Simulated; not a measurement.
# ScOF (P2_1/c):H_i (+1), local modes and isotope shifts

Which modes are local to H_i in ScOF (P2_1/c), and how do they shift with mass?

Method: plane-wave PAW DFT, PBEsol; finite-displacement force constants among the atoms nearest to a defect, the others at rest.

## 1. Set-up

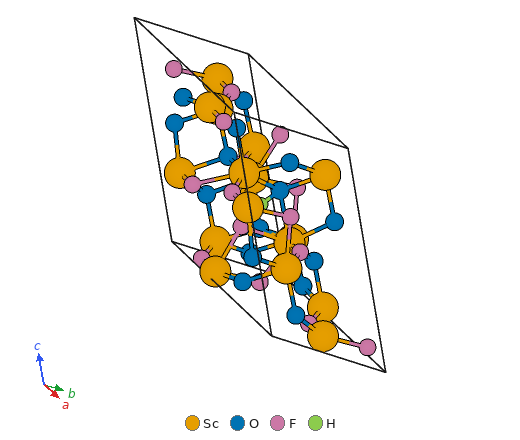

The starting structure, seen slightly off an axis (scandium orange, oxygen blue, fluorine pink, hydrogen green).

The cell holds 49 atoms: 16 Sc, 16 O, 16 F and 1 H. Cell: a = 9.451 Å, b = 8.407 Å, c = 9.451 Å, α = 109.8°, β = 114.3°, γ = 108.8°. It derives from ScOF (space group P2_1/c). Nearest the centre at fractional (0.500, 0.426, 0.547): H49 at 0.73 Å, O32 at 0.92 Å, Sc1 at 1.62 Å, O21 at 2.02 Å, F43 at 2.07 Å, O17 at 2.08 Å, Sc7 at 2.32 Å, Sc12 at 2.33 Å. The cell carries charge +1.

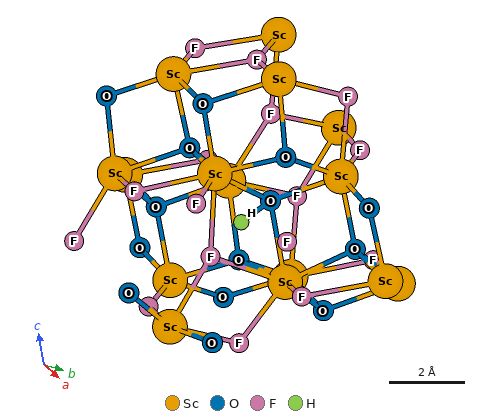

The atoms within 5 Å of the centre. Bonds to atoms that aren't drawn are left out.

The cell's shortest repeat is 8.4 Å.

## 2. Vibrational modes, charge +1

Forces under small displacements give the force constants. A mode that lives on the defect needs only the atoms around it, at up to six displacements each.

The 5 atoms nearest to the defect's light atom are displaced in turn, the others stay at rest.

Input file phon.qp1/input.yaml:

```yaml
crystal:
  lattice:
    - [-6.0530124, 5.12448978, 5.14087464]
    - [4.25451339, -5.12448978, 5.1297129]
    - [6.0530124, 5.12448978, -5.14087464]
  atoms:
    - { symbol: Sc, position: [0.36732785102, 0.49100037843, 0.57868453742] }
    - { symbol: Sc, position: [0.37592200539, 0.98969027297, 0.08197720334] }
    - { symbol: Sc, position: [0.88111449048, 0.49389794515, 0.08841344559] }
    - { symbol: Sc, position: [0.88332961738, 0.99740397134, 0.58354454019] }
    - { symbol: Sc, position: [0.09018685977, 0.25998282763, 0.13851007352] }
    - { symbol: Sc, position: [0.09136340154, 0.76383261534, 0.64088786521] }
    - { symbol: Sc, position: [0.59289271026, 0.24196339454, 0.65473535976] }
    - { symbol: Sc, position: [0.59042692722, 0.76338843475, 0.13718755828] }
    - { symbol: Sc, position: [0.11996826227, 0.0128412136, 0.41790069496] }
    - { symbol: Sc, position: [0.11763243599, 0.51047367096, 0.91892317986] }
    - { symbol: Sc, position: [0.61761422122, 0.00695925378, 0.9204764445] }
    - { symbol: Sc, position: [0.62638432598, 0.5262256855, 0.40319347583] }
    - { symbol: Sc, position: [0.40386396869, 0.24214727681, 0.86059059069] }
    - { symbol: Sc, position: [0.40306584062, 0.73782537884, 0.35800212556] }
    - { symbol: Sc, position: [0.90515202707, 0.24152315626, 0.35988146148] }
    - { symbol: Sc, position: [0.91139007011, 0.74265460033, 0.86202872292] }
    - { symbol: O, position: [0.38302669141, 0.2813678345, 0.64633832495] }
    - { symbol: O, position: [0.37561176611, 0.77872971237, 0.1446282225] }
    - { symbol: O, position: [0.87819882256, 0.27672228906, 0.1452760467] }
    - { symbol: O, position: [0.87759291797, 0.78220267633, 0.64473508152] }
    - { symbol: O, position: [0.36892116381, 0.47267075665, 0.34965909228] }
    - { symbol: O, position: [0.36361362241, 0.97187577618, 0.85223952386] }
    - { symbol: O, position: [0.86102142226, 0.47240536463, 0.85193855782] }
    - { symbol: O, position: [0.86734795581, 0.97517605107, 0.35010148004] }
    - { symbol: O, position: [0.12102453679, 0.22650946619, 0.35686013888] }
    - { symbol: O, position: [0.11616389509, 0.72125940819, 0.85406207306] }
    - { symbol: O, position: [0.61938124525, 0.22132526774, 0.86304544046] }
    - { symbol: O, position: [0.62095069672, 0.73008045891, 0.35181427896] }
    - { symbol: O, position: [0.13275099169, 0.0319900263, 0.64893503618] }
    - { symbol: O, position: [0.13010639944, 0.52850177553, 0.14949126876] }
    - { symbol: O, position: [0.62958491177, 0.02988192595, 0.14999067758] }
    - { symbol: O, position: [0.62428181972, 0.52224802259, 0.6354316297] }
    - { symbol: F, position: [0.48612811093, 0.29969865462, 0.13167996195] }
    - { symbol: F, position: [0.48232323837, 0.79580667212, 0.63270862178] }
    - { symbol: F, position: [0.98283562963, 0.30069340735, 0.63293656848] }
    - { symbol: F, position: [0.99240670458, 0.80241344241, 0.13557478175] }
    - { symbol: F, position: [0.33171886087, 0.45290156218, 0.93843215205] }
    - { symbol: F, position: [0.33304609705, 0.94679260488, 0.44568704155] }
    - { symbol: F, position: [0.82956559443, 0.45278898755, 0.43540661463] }
    - { symbol: F, position: [0.83057067121, 0.94623229898, 0.93632176838] }
    - { symbol: F, position: [0.01187726384, 0.20362971725, 0.86766038374] }
    - { symbol: F, position: [0.00838565784, 0.70286465566, 0.36812428549] }
    - { symbol: F, position: [0.50511851986, 0.20114936071, 0.3723858929] }
    - { symbol: F, position: [0.51068104189, 0.70008577349, 0.86570294603] }
    - { symbol: F, position: [0.16291026433, 0.0483110533, 0.05933786981] }
    - { symbol: F, position: [0.16140061485, 0.5501058444, 0.56195345489] }
    - { symbol: F, position: [0.66501807729, 0.04435125367, 0.56660006705] }
    - { symbol: F, position: [0.66477846904, 0.55122618642, 0.06255580534] }
    - { symbol: H, position: [0.54845579147, 0.38509119929, 0.51913755055] }
  host:
    repeats: [1, 1, 1]
    atoms:
      - { symbol: Sc, position: [0.38002762, 0.48988169, 0.58187465] }
      - { symbol: Sc, position: [0.38002762, 0.98988169, 0.08187465] }
      # ... 46 more atoms of the perfect host
total_charge: 1
basis:
  ecutwfc: 520
  xc_grid: 2
hamiltonian:
  xc: pbesol
kpoints:
  mp_grid: { grid: [1, 1, 1] }
scf:
  occupations: { method: fermi_dirac, width: 0.01 }
  max_iter: 100
output: {}
checkpoint:
  read: "../qp1.relax_smeared.run"
  write: "../phon.qp1.run"
  compress: false
  write_wavefunctions: false
  write_every: 100000
phonons:
  supercell: [1, 1, 1]
  displaced_sites: [6, 11, 31, 42, 48]
```

Started as:

```console
$ dft run input.yaml --threads 4 --pin off --max-ram 7536MiB --backend cpu --events-out ev --progress --plain --runs-dir out
```

Numbers of over 12 decimals in the logs are rounded to 6 here.

What it wrote:

```text
[... repeated set-up lines and file paths are left out, and long positions are rounded to six places ...]
Engine: dft, x86_64-unknown-linux-gnu
Pseudopotentials: kind: paw
Pseudopotential: Sc, paw, valence charge 11, recommended cutoff 420 eV (normal), Sc.paw
Pseudopotential: O, paw, valence charge 6, recommended cutoff 420 eV (normal), O.paw
Pseudopotential: F, paw, valence charge 7, recommended cutoff 420 eV (normal), F.paw
Pseudopotential: H, paw, valence charge 1, recommended cutoff 420 eV (normal), H.paw
Functional definition: PBEsol
  exchange = pbesol_x
  correlation = pbesol_c
Crystal: 49 atoms, lattice volume = 542.398 Å³
Basis set: ecut = 520 eV, 14615 PW (Γ), exchange–correlation on 144×128×144 points (8 copies of the dense FFT grid, shifted against one another)
Bands: 241, of which v1, the nominal top of the filled ones, is band 192 counted from 1 (191 counted from 0)
Symmetry: 1 space group operations
k-points: 1
Non-local potential: Sc, projectors of the file, l = 0: 3, l = 1: 2, l = 2: 3, l = 3: 1
Non-local potential: O, projectors of the file, l = 0: 2, l = 1: 2, l = 2: 1
Non-local potential: F, projectors of the file, l = 0: 2, l = 1: 2, l = 2: 1
Non-local potential: H, projectors of the file, l = 0: 2, l = 1: 1
PAW form: soft (Blöchl's): semilocal exchange-correlation on the pseudo side does not see the compensation charge
PAW frozen core: Sc, regenerated for the run's functional, and the local potential with it (the file was generated under x = pbe(κ = 0.804, μ = 0.219515), c = pbe(β = 0.066725))
PAW frozen core: O, regenerated for the run's functional, and the local potential with it (the file was generated under x = pbe(κ = 0.804, μ = 0.219515), c = pbe(β = 0.066725))
PAW frozen core: F, regenerated for the run's functional, and the local potential with it (the file was generated under x = pbe(κ = 0.804, μ = 0.219515), c = pbe(β = 0.066725))
PAW one-centre angular grid: Sc, 590 points (default); XC on 64 Gauss nodes
PAW one-centre angular grid: O, 110 points (default); XC on 64 Gauss nodes
PAW one-centre angular grid: F, 110 points (default); XC on 64 Gauss nodes
PAW one-centre angular grid: H, 110 points (default); XC on 64 Gauss nodes
Initial density: read from a saved state, or passed on in memory by an earlier SCF of this step, an earlier step, the calling program or the single point that the run made first
Initial wavefunctions: those read from a saved state, or passed on in memory by an earlier step or the calling program
Functional: x = pbesol(κ = 0.804, μ = 0.123457), c = pbesol(β = 0.046)
iter 1 solved again at ethr=1.72e-12 eV; its pass at ethr=3.10e-3 eV (dr2=6.60e-9 eV) is discarded
SCF iter   1: F=—  HF=-55684.599871 eV  |F-HF|=—  |Δ(HF+E_count)|=         —  Δρ=1.15e-6  dr2=6.67e-9  ethr=1.72e-12  ⟨swp⟩=5.0  Hψ=895  notcnv=0
preconditioner: auto → Resta (q_TF=auto, 2.576 Å⁻¹)  ε∞=3.9  [insulator: Δε(μ)=4.658 eV  Ē_g=17.652 eV  σ=0.010 eV  W_gap=1.00  n_scr=154 (ndim 8)  ℏωp=29.9 eV  f_vac=0.062  D(μ)=0.00/eV (n_scr^D=0)  ε∞_Penn≈3.9]
SCF iter   2: F=—  HF=-55684.599871 eV  |F-HF|=—  |Δ(HF+E_count)|=  8.37e-10  Δρ=6.28e-7  dr2=2.43e-9  ethr=1.72e-12  ⟨swp⟩=2.0  Hψ=353  notcnv=0
SCF iter   3: F=—  HF=-55684.599871 eV  |F-HF|=—  |Δ(HF+E_count)|=  8.66e-10  Δρ=3.89e-7  dr2=9.30e-10  ethr=1.00e-12  ⟨swp⟩=2.0  Hψ=306  notcnv=0
SCF iter   4: F=-55684.599871 eV  HF=-55684.599871 eV  |F-HF|=0.00e0  |Δ(HF+E_count)|=  2.62e-10  Δρ=1.02e-7  dr2=4.41e-11  ethr=1.00e-12  ⟨swp⟩=4.0  Hψ=889  notcnv=0
SCF 1 converged in 4 iterations: F = -55684.599871 eV  dr2 = 4.41e-11
[...]
SCF 2 converged in 9 iterations: F = -55684.599843 eV  dr2 = 2.11e-12
[...]
SCF 3 converged in 5 iterations: F = -55684.599842 eV  dr2 = 2.47e-12
[...]
SCF 4 converged in 9 iterations: F = -55684.599855 eV  dr2 = 1.62e-12
[...]
SCF 5 converged in 5 iterations: F = -55684.599860 eV  dr2 = 1.43e-12
[...]
SCF 6 converged in 9 iterations: F = -55684.599858 eV  dr2 = 1.97e-12
[...]
SCF 7 converged in 5 iterations: F = -55684.599859 eV  dr2 = 1.63e-12
[...]
SCF 8 converged in 9 iterations: F = -55684.599806 eV  dr2 = 3.53e-12
[...]
SCF 9 converged in 6 iterations: F = -55684.599802 eV  dr2 = 1.22e-12
[...]
SCF 10 converged in 8 iterations: F = -55684.599851 eV  dr2 = 5.87e-12
[...]
SCF 11 converged in 4 iterations: F = -55684.599848 eV  dr2 = 2.68e-12
[...]
SCF 12 converged in 9 iterations: F = -55684.599832 eV  dr2 = 1.34e-12
[...]
SCF 13 converged in 5 iterations: F = -55684.599828 eV  dr2 = 1.56e-12
[...]
SCF 14 converged in 10 iterations: F = -55684.599815 eV  dr2 = 1.05e-12
[...]
SCF 27 converged in 5 iterations: F = -55684.599816 eV  dr2 = 2.81e-12
[...]
SCF 28 converged in 10 iterations: F = -55684.599812 eV  dr2 = 1.73e-12
[...]
SCF 29 converged in 5 iterations: F = -55684.599819 eV  dr2 = 2.19e-12
[...]
SCF 30 converged in 10 iterations: F = -55684.599812 eV  dr2 = 1.83e-12
[...]
SCF 31 converged in 5 iterations: F = -55684.599814 eV  dr2 = 1.77e-12
SCF converged after 4 iterations
Free energy (F): -55684.599871 eV
Harris-Foulkes:  -55684.599871 eV  (|F-HF|=0.00e0)
Internal energy: -55684.599871 eV  (E = F + TS)
E sigma→0 (E₀):  -55684.599871 eV
Fermi energy:    9.792534 eV
--- Per-component energies (eV) ---
  E_band       = -2826.563363
  E_kinetic    = 10333.565103
  E_local      = -26137.020561  (includes V_loc(G=0)·N_el)
  E_nonlocal   = 3224.751250
  E_hartree    = 9213.200914
  E_xc         = -4117.942527
  E_vxc        = -5229.903048  (∫ρ·V_xc dr)
  E_paw        = -20428.170128  (= ΣΔE_a)
  E_vpaw       = -3444.380989  (= ΣTr[D̂ρ^β])
  E_aug_tail   = 0.023152  (compensation charges beyond the density's cutoff)
  E_ewald      = -27776.315164
  E_core_change = 3.308089  (= ΣΔE_core)
  E_smearing   = -0.000000  (= −TS)
  E_closure    = -0.000000  (closes the sum)
  E_deformation_potential = 17.875804  (in the stress; not in F)
  Σ components = -55684.599871   (vs F -55684.599871, Δ=0.00e0)
--- Forces (eV/Å), atoms counted from 1 ---
  atom   1  Sc    -0.00004774     0.00008130     0.00009672
  atom   2  Sc    -0.00088454     0.00064925    -0.00089305
  [... 4 atoms left out ...]
  atom   7  Sc     0.00078079     0.00036924    -0.00069589
  [... 4 atoms left out ...]
  atom  12  Sc     0.00074604    -0.00130170    -0.00021158
  [... 4 atoms left out ...]
  atom  17  O     -0.00050911    -0.00018046     0.00028028
  [... 3 atoms left out ...]
  atom  21  O     -0.00111419     0.00169503     0.00011476
  [... 3 atoms left out ...]
  atom  25  O     -0.00053915    -0.00013916     0.00065974
  [... 6 atoms left out ...]
  atom  32  O     -0.00085969    -0.00000688    -0.00013438
  [... 1 atom left out ...]
  atom  34  F      0.00030951    -0.00025081    -0.00029378
  [... 8 atoms left out ...]
  atom  43  F      0.00019163    -0.00098814    -0.00022815
  [... 5 atoms left out ...]
  atom  49  H      0.00093519     0.00052286     0.00096514
  max |Σ_I F_I| component: 4.24e-6 eV/Å
--- Band table (eV) ---
  k-point 0: bands = ["-39.6686", "-39.5874", "-39.5700", "-39.5375", [... 233 left out ...] "13.9836", "14.0215", "14.0557", "14.1131"]
--- Phonons: 30 displaced members + reference (amplitude 0.0025 Å, Σ member SCF iterations 214) ---
  symmetry images taken by strict's conditions (phonons.symmetry_images: auto; settled by no image being taken that strict refuses)
  force constants formed among 5 of 49 sites (Sc 6, Sc 11, O 31, F 42, H 48); the other 44 at rest. The modes move the named sites alone.
  the frequencies, the zero-point energy and the sums are of the block with the acoustic sum rule laid on its rows. Row sums over every site: 2.6e-4 eV/Å² at the most
  transpose residual: 4.1e-4 eV/Å²
  largest component of a force at the reference: 1.3e-3 eV/Å on a named site, 1.7e-3 eV/Å on a site at rest
  frequencies among the named sites at Γ of the cell (cm⁻¹): 180.07 198.91 242.64 270.71 295.27 300.53 313.26 339.05 352.66 386.06 441.59 488.66 823.82 1514.36 2981.13
  unstable modes among the named sites: 0
  frequencies as built, with no sum rule (cm⁻¹): 180.07 198.91 242.64 270.71 295.28 300.53 313.27 339.05 352.66 386.05 441.59 488.66 823.81 1514.37 2981.14
  zero-point energy: 0.565910 eV/cell   skipped modes (ω ≤ 0): 0
  not written: the harmonic force-constant file, the file of eigenvectors (these modes' are written with the force constants), the density of states and the dispersion, which are of every site
```

Run time: 2.1 min. Hardware: 4 threads of AMD EPYC 7R43, shared host; peak memory 1 GiB; 7.6 min of CPU time.

The column dr2 measures how far the density is from self-consistency, as an energy; F and HF (Harris–Foulkes) agree once it is small.

Frequencies (cm⁻¹): 180, 199, 243, 271, 295, 301, 313, 339, 353, 386, 442, 489, 824, 1514, 2981.

The highest modes, neighbours within 0.3 cm⁻¹ together, with the atoms that hold the largest share of the mass-weighted motion:

```
mode (cm⁻¹)  modes   mostly on  share
       2981      1         H49   0.93
       1514      1         H49   0.99
        824      1         H49   0.88
        489      1         O32   0.52
        442      1         O32   0.74
        386      1         O32   0.82
        353      1        Sc12   0.72
        339      1         Sc7   0.80
        313      1  2 Sc atoms   0.88
        301      1  2 Sc atoms   0.97
        295      1  2 Sc atoms   0.96
        271      1  2 Sc atoms   0.72
```

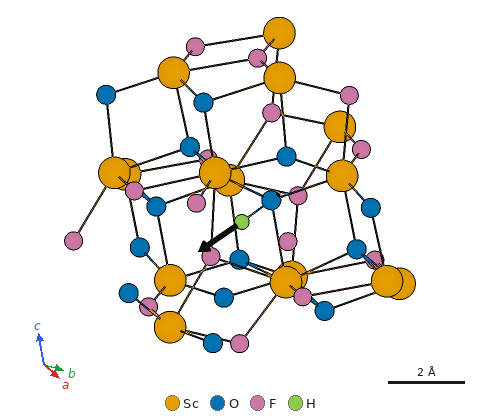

Displacements in the mode at 2981 cm⁻¹; arrows are exaggerated. Bonds to atoms that aren't drawn are left out.

The same force constants with one atom's mass changed (harmonic; one of equivalent atoms and modes; a selection: the three modes with most weight on each atom were tried, and rows pass where the shift fits the atom's share). 0.113 u is the muon, whose zero-point motion makes the harmonic value poor.

| atom | mass (u) | new mass (u) | mode (cm⁻¹) | with the new mass (cm⁻¹) | old over new |
| --- | --- | --- | --- | --- | --- |
| H49 | 1.008 | 0.113 | 2981 | 8626 | 0.346 |
| H49 | 1.008 | 0.113 | 1514 | 4488 | 0.337 |
| H49 | 1.008 | 2.014 | 2981 | 2179 | 1.368 |
| H49 | 1.008 | 2.014 | 1514 | 1079 | 1.404 |
| H49 | 1.008 | 2.014 | 824 | 626 | 1.316 |
| H49 | 1.008 | 3.016 | 2981 | 1837 | 1.623 |
| H49 | 1.008 | 3.016 | 1514 | 888 | 1.705 |
| H49 | 1.008 | 3.016 | 824 | 560 | 1.472 |
| O32 | 15.999 | 17.999 | 489 | 475 | 1.029 |
| O32 | 15.999 | 17.999 | 442 | 423 | 1.045 |
| O32 | 15.999 | 17.999 | 386 | 369 | 1.046 |

## 3. Results

| Item | Value |
| --- | --- |
| atoms displaced | 5 |
| highest modes | 2981, 1514, 824, 489 cm⁻¹ |
| highest mode lies on | H49, share 0.93 |

What this shows: The highest mode among the displaced atoms lies at 2981 cm⁻¹, with a share of 0.93 on H49. More than 3 % above the host's highest zone-centre mode (717 cm⁻¹, from a linear-response run of the host's unit cell, which may be at another functional or a lower cutoff, so it is good to some per cent) lie 2981 cm⁻¹ (H49), 1514 cm⁻¹ (H49), 824 cm⁻¹ (H49). A mode above the host's spectrum can't spread into the crystal, and holding atoms can only lower the highest mode, so that one is local unless the host has higher modes off the zone centre. In the relaxed cell the nearest neighbours of H49 are O32 at 1.01 Å, F43 at 1.47 Å and Sc12 at 2.03 Å. Deuterium moves the 2981 cm⁻¹ mode to 2179 cm⁻¹, a ratio of 1.368 against √2 = 1.414 for a hydrogen on a fixed wall. These values are harmonic: anharmonicity lowers a free stretch of hydrogen by some per cent, and for hydrogen in a short hydrogen bond or a bridge it is much larger. Limits: harmonic modes at zero temperature, the far atoms held, one cell of 49 atoms sampled at the zone centre, and PBEsol's own bond lengths, which move frequencies by a few per cent.

[Logs are printed without paths, hosts, clocks, repeated set-up lines and the standing remarks that a program may print on its own settings, such as how far it seeks lower states.]

[Hosts, paths, dates, database ids (printed as entryN), source tags and the programs' standing remarks are cut or masked in the printed files.]

[For some hosts the program warned that the k-mesh of the response run may be too coarse for force constants and the static dielectric constant; such warnings are not shown here.]
